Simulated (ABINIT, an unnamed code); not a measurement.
# A GW chain in ABINIT: KIO3 (R3), part 3 of 3

How does a plane-wave GW calculation on KIO3 (R3) run from the first input to the gap?

ABINIT 10.8.3; PBEsol and many-body steps on it, plane waves. Known limits of the many-body steps: not at the basis limit; no spin-orbit coupling; coarse k mesh.

So far. Step 3 (Bands along the symmetry lines): The gap is 2.457 eV, as in the run before at this level. Step 4 (Empty states on the mesh, 2×2×2 mesh, 68 bands): On this mesh the gap is 2.457 eV.

## 5. Screening, 2×2×2 mesh, 62 bands, screening to 98 eV

The RPA dielectric matrix is built and inverted for each q.

This step: RPA screening on PBEsol, plane waves, norm-conserving pseudopotentials.

The input, run.abi:

```
acell 3*1.0 Angstrom
rprim 
  3.155098949409 1.821597227778 2.678999402088
  -3.155098949409 1.821597227778 2.678999402088
  0.000000000000 -3.643194455506 2.678999402123
ntypat 3
znucl 19 53 8
natom 5
typat 1 2 3 3 3
xred 
  0.505789000000 0.505789000000 0.505789000000
  0.004742000000 0.004742000000 0.004742000000
  0.599984000000 0.035378000000 0.057337000000
  0.035378000000 0.057337000000 0.599984000000
  0.057337000000 0.599984000000 0.035378000000
pp_dirpath "pseudos"
pseudos "K.upf, I.upf, O.upf"
ecut 36
ngkpt 2 2 2
nshiftk 1
shiftk 0 0 0
kptopt 1
chksymbreak 0
istwfk *1
occopt 1
irdwfk 1
optdriver 3
nband 62
ecuteps 3.6
inclvkb 2
awtr 1
symchi 1
indata_prefix "in"
outdata_prefix "out"
tmpdata_prefix "tmp"
```

Run with:

```bash
$ OMP_NUM_THREADS=1 mpirun -n 4 abinit run.abi > log
```

Numbers of over 12 decimals in the logs are rounded to 6 here.

Output:

```text
.Version 10.8.3 of ABINIT. v10.8.2 released Aug 2026.

 Symmetries : space group R3 (#146); Bravais hR (rhombohedral)
[... echo of the input left out ...]
== DATASET  1 ==================================================================
-   mpi_nproc: 4, omp_nthreads: 1 (-1 if OMP is not activated)

--- !DatasetInfo
iteration_state: {dtset: 1, }
dimensions: {natom: 5, nkpt: 4, mband: 62, nsppol: 1, nspinor: 1, nspden: 1, mpw: 6433, }
cutoff_energies: {ecut:  36.0, pawecutdg:  -1.0, }
electrons: {nelect:   3.40000000E+01, charge:   0.00000000E+00, occopt:   1.00000000E+00, tsmear:   1.00000000E-02, }

 SCREENING: Calculation of the susceptibility and dielectric matrices

 Based on a program developped by R.W. Godby, V. Olevano, G. Onida, and L. Reining.
 Incorporated in ABINIT by V. Olevano, G.-M. Rignanese, and M. Torrent.
.Using double precision arithmetic ; gwpc =  8

[... cell and pseudopotentials left out ...]
--------------------------------------------------------------------------------

 ==== K-mesh for the wavefunctions ====
 Number of points in the irreducible wedge :     4
[... list of points left out ...]
 Together with  3 symmetry operations and time-reversal symmetry
 yields     8 points in the full Brillouin Zone.

 ==== Q-mesh for the screening function ====
 Number of points in the irreducible wedge :     4
[... list of points left out ...]
 Together with  3 symmetry operations and time-reversal symmetry
 yields     8 points in the full Brillouin Zone.

 setmesh: FFT mesh size selected  =    32x   32x   32
          total number of points  =        32768

 vcoul_init : cutoff-mode = AUXILIARY_FUNCTION
 q-points for optical limit:   1
     1)      0.000010    0.000020    0.000030

- screening: taking advantage of time-reversal symmetry
- Maximum band index for partially occupied states nbvw = 17
- Remaining bands to be divided among processors   nbcw = 45
- Number of bands treated by each node ~11

 Number of electrons calculated from density =   34.0000; Expected =   34.0000
 average of density, n =  0.054537
 r_s =    1.6358
 omega_plasma =   22.5269 [eV]

 calculating chi0 at frequencies [eV] :
  1    0.000000E+00    0.000000E+00
  2    0.000000E+00    2.252694E+01

--------------------------------------------------------------------------------
  q-point number  1        q = ( 0.000000, 0.000000, 0.000000) [r.l.u.]
--------------------------------------------------------------------------------
[... chi0 elements left out ...]
 For q-point:  0.000010 0.000020 0.000030
  dielectric constant =   4.2789
  dielectric constant without local fields =   5.0559

  Average fulfillment of the sum rule on Im[epsilon] for q-point    1 :     41.62  [%]
[... wings left out ...]
  q-point number  2        q = ( 0.500000, 0.000000, 0.000000) [r.l.u.]
--------------------------------------------------------------------------------
[... chi0 elements left out ...]
  Average fulfillment of the sum rule on Im[epsilon] for q-point    2 :     52.01  [%]

 [... 2 further q-points ...]
```

This step gave:

```
ε∞ with local fields, on this mesh, along the program's q direction : 4.279
the same without local fields                                       : 5.056
plasma frequency                                                    : 22.53 eV
plane waves in the screening matrix                                 : 191
```

Local fields lower ε∞ by 15 %. On a Γ-centred mesh this coarse the value itself is usually too large, while a short band sum pulls it down.

## 6. Self-energy, 2×2×2 mesh, 62 bands, screening to 98 eV

The self-energy is evaluated for the states that the input lists, and the levels follow from it, in one-shot runs by the linearised quasiparticle equation.

This step: G0W0 on PBEsol, plane waves, norm-conserving pseudopotentials.

run.abi: that of step 5 with these lines changed.

```diff
@@ -26,8 +26,17 @@
 irdwfk 1
-optdriver 3
+optdriver 4
 nband 62
+gwcalctyp 0
+ecutsigx 36
+symsigma 1
+nkptgw 2
+kptgw 
+  0.5000000000 0.5000000000 0.5000000000
+  0.0000000000 0.0000000000 0.0000000000
+bdgw 
+  16 19
+  15 20
 ecuteps 3.6
-inclvkb 2
-awtr 1
-symchi 1
+irdscr 1
+ppmodel 1
 indata_prefix "in"
```

Output:

```text
.Version 10.8.3 of ABINIT. v10.8.2 released Aug 2026.

 Symmetries : space group R3 (#146); Bravais hR (rhombohedral)
[... echo of the input left out ...]
== DATASET  1 ==================================================================
-   mpi_nproc: 4, omp_nthreads: 1 (-1 if OMP is not activated)

--- !DatasetInfo
iteration_state: {dtset: 1, }
dimensions: {natom: 5, nkpt: 4, mband: 62, nsppol: 1, nspinor: 1, nspden: 1, mpw: 6433, }
cutoff_energies: {ecut:  36.0, pawecutdg:  -1.0, }
electrons: {nelect:   3.40000000E+01, charge:   0.00000000E+00, occopt:   1.00000000E+00, tsmear:   1.00000000E-02, }

 SIGMA: Calculation of the GW corrections

 Based on a program developped by R.W. Godby, V. Olevano, G. Onida, and L. Reining.
 Incorporated in ABINIT by V. Olevano, G.-M. Rignanese, and M. Torrent.
.Using double precision arithmetic ; gwpc =  8

[... cell and pseudopotentials left out ...]
--------------------------------------------------------------------------------

 ==== K-mesh for the wavefunctions ====
 Number of points in the irreducible wedge :     4
[... list of points left out ...]
 Together with  3 symmetry operations and time-reversal symmetry
 yields     8 points in the full Brillouin Zone.

 ==== Q-mesh for screening function ====
 Number of points in the irreducible wedge :     4
[... list of points left out ...]
 Together with  3 symmetry operations and time-reversal symmetry
 yields     8 points in the full Brillouin Zone.

 vcoul_init : cutoff-mode = AUXILIARY_FUNCTION
 q-points for optical limit:   1
     1)      0.000010    0.000020    0.000030
 setmesh: FFT mesh size selected  =    48x   48x   48
          total number of points  =       110592

 Number of electrons calculated from density =   34.0000; Expected =   34.0000
 average of density, n =  0.054537
 r_s =    1.6358
 omega_plasma =   22.5269 [eV]

 === KS Band Gaps ===
  >>>> For spin  1
   Minimum direct gap =   2.4574 [eV], located at k-point      :   0.5000  0.5000  0.5000
   Fundamental gap    =   2.4574 [eV], Top of valence bands at :   0.5000  0.5000  0.5000
                                       Bottom of conduction at :   0.5000  0.5000  0.5000
 SIGMA fundamental parameters:
 PLASMON POLE MODEL  1
 number of plane-waves for SigmaX                 6433
 number of plane-waves for SigmaC and W            191
 number of plane-waves for wavefunctions          6433
 number of bands                                    62
 number of independent spin polarizations            1
 number of spinorial components                      1
 number of k-points in IBZ                           4
 number of q-points in IBZ                           4
 number of symmetry operations                       3
 number of k-points in BZ                            8
 number of q-points in BZ                            8
 number of frequencies for dSigma/dE                 9
 frequency step for dSigma/dE [eV]                0.25
 number of omega for Sigma on real axis              0
 max omega for Sigma on real axis  [eV]           0.00
 zcut for avoiding poles [eV]                     0.10

 EPSILON^-1 parameters (SCR file):
 dimension of the eps^-1 matrix on file            191
 dimension of the eps^-1 matrix used               191
 number of plane-waves for wavefunctions          6433
 number of bands                                    62
 number of q-points in IBZ                           4
 number of frequencies                               2
 number of real frequencies                          1
 number of imag frequencies                          1

 matrix elements of self-energy operator (all in [eV])

 Perturbative Calculation

--- !SelfEnergy_ee
iteration_state: {dtset: 1, }
kpoint     : [   0.500,    0.500,    0.500, ]
spin       : 1
KS_gap     :    2.457
QP_gap     :    4.238
Delta_QP_KS:    1.780
data: !SigmaeeData |
     Band     E0 <VxcDFT>   SigX SigC(E0)      Z dSigC/dE  Sig(E)    E-E0       E
       16   1.318 -19.348 -24.620   5.049   0.760  -0.316 -19.517  -0.170   1.149
       17   1.914 -16.956 -20.562   3.367   0.789  -0.268 -17.144  -0.188   1.725
       18   4.371 -13.616  -9.527  -2.132   0.814  -0.229 -12.024   1.592   5.963
       19   4.371 -13.616  -9.527  -2.132   0.814  -0.229 -12.024   1.592   5.963

--- !SelfEnergy_ee
iteration_state: {dtset: 1, }
kpoint     : [   0.000,    0.000,    0.000, ]
spin       : 1
KS_gap     :    5.973
QP_gap     :    7.336
Delta_QP_KS:    1.363
data: !SigmaeeData |
     Band     E0 <VxcDFT>   SigX SigC(E0)      Z dSigC/dE  Sig(E)    E-E0       E
       15   0.613 -18.621 -23.990   4.999   0.762  -0.313 -18.903  -0.282   0.331
       16   0.613 -18.621 -23.990   4.999   0.762  -0.313 -18.903  -0.282   0.331
       17   0.870 -18.685 -24.138   5.112   0.759  -0.317 -18.944  -0.259   0.611
       18   6.843  -9.380  -5.052  -3.021   0.845  -0.183  -8.275   1.104   7.947
       19   8.373 -16.604 -10.953  -2.843   0.784  -0.275 -14.401   2.202  10.575
       20   8.373 -16.604 -10.953  -2.843   0.784  -0.275 -14.401   2.202  10.575

== END DATASET(S) ==============================================================
================================================================================

 -outvars: echo values of variables after computation  --------
           etotal      0.0000000000E+00
            nband          62
             nkpt           4
          spgroup         146
 [... the other variables as echoed above ...]

 Calculation completed.
```

Numbers from this step:

```
G0W0 gap on the points computed              : 4.238 eV
starting gap on the mesh                     : 2.457 eV
k of the valence top                         : 0.5, 0.5, 0.5
k of the conduction bottom                   : 0.5, 0.5, 0.5
Z at the valence top                         : 0.789
Z at the conduction bottom                   : 0.814
least direct G0W0 gap on the computed points : 4.238 eV
```

The gap on the mesh goes from 2.46 eV to 4.24 eV, a correction of +1.78 eV.

Limits: finite bands, cutoff and mesh; no spin-orbit coupling; coarse k mesh. v1 is the top filled band, c1 the lowest empty one. Levels before and after the correction, in eV, zero at the valence-band top of each column:

```
           conduction bottom  valence top
Kohn-Sham               2.46         0.00
     G0W0               4.24         0.00
```

```
                         level  energy (eV)
Kohn-Sham     (0.5 0.5 0.5) v2       -0.595
Kohn-Sham     (0.5 0.5 0.5) v1        0.000
Kohn-Sham  (0.5 0.5 0.5) c1-c2        2.457
     G0W0     (0.5 0.5 0.5) v2       -0.576
     G0W0     (0.5 0.5 0.5) v1        0.000
     G0W0  (0.5 0.5 0.5) c1-c2        4.238
```

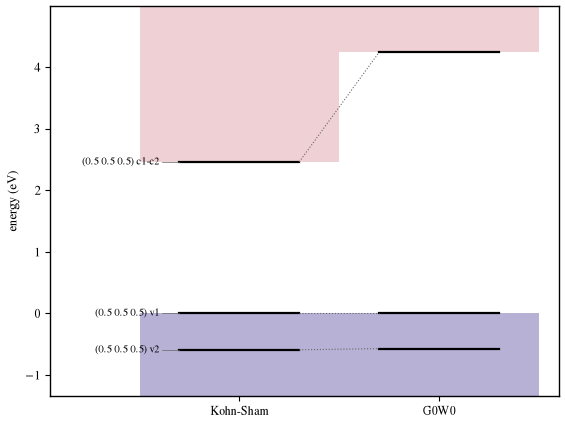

Levels before and after the correction. Shaded: valence and conduction bands.

## 8. Outcome

```
PBEsol gap           : 2.46 eV, direct
G0W0 gap on the mesh : 4.24 eV
GW settings          : 2×2×2 mesh, 62 bands, screening to 98 eV, Godby-Needs plasmon pole
known limits         : not at the basis limit; no spin-orbit coupling; coarse k mesh
```

What this shows: G0W0 moves the gap on the mesh from 2.46 eV to 4.24 eV (+1.78 eV), with Z of 0.79 and 0.81 at the edges. Local fields lower the RPA ε∞ on this mesh from 5.06 to 4.28; a Γ-centred mesh this coarse tends to raise both, most where the direct gap is narrow, while a short band sum lowers them. Only 2 of the mesh's irreducible points were corrected, so a valley elsewhere could overtake. The dearest step here is «bands along the symmetry lines». Bands and cutoff are finite, so the gap is not at the basis limit. The miss can reach some tenths of an eV and take either sign; the mesh is an error of its own. In the G0W0 run levels were corrected at 2 k points alone, so a gap called «on the mesh» is the least over those, and an edge elsewhere would be missed. The 2×2×2 mesh is coarse for this cell, which bears on the long-range parts of exchange and screening. The many-body steps are scalar-relativistic: spin-orbit coupling is not in them.

[Paths, hosts, dates, memory and timing lines, banners, echoed tables and standing remarks are left out of the program output.]

[Logs are printed without paths, hosts, clocks, repeated set-up lines and the standing remarks that a program may print on its own settings, such as how far it seeks lower states.]

[Runs of the session that timed out or met a known fault of the program may be left out.]

[Hosts, paths, dates, database ids (printed as entryN), source tags and the programs' standing remarks are cut or masked in the printed files.]

[G0W0 gaps are taken among the corrected bands and points alone; a level outside them can change the order at an edge.]

[Where the unnamed code stands beside ABINIT at settings called matched, ABINIT's density can come from a denser mesh and the files from another edition; pairs whose starting gaps differed by over 0.03 eV were left out, so agreement reads better than it is.]
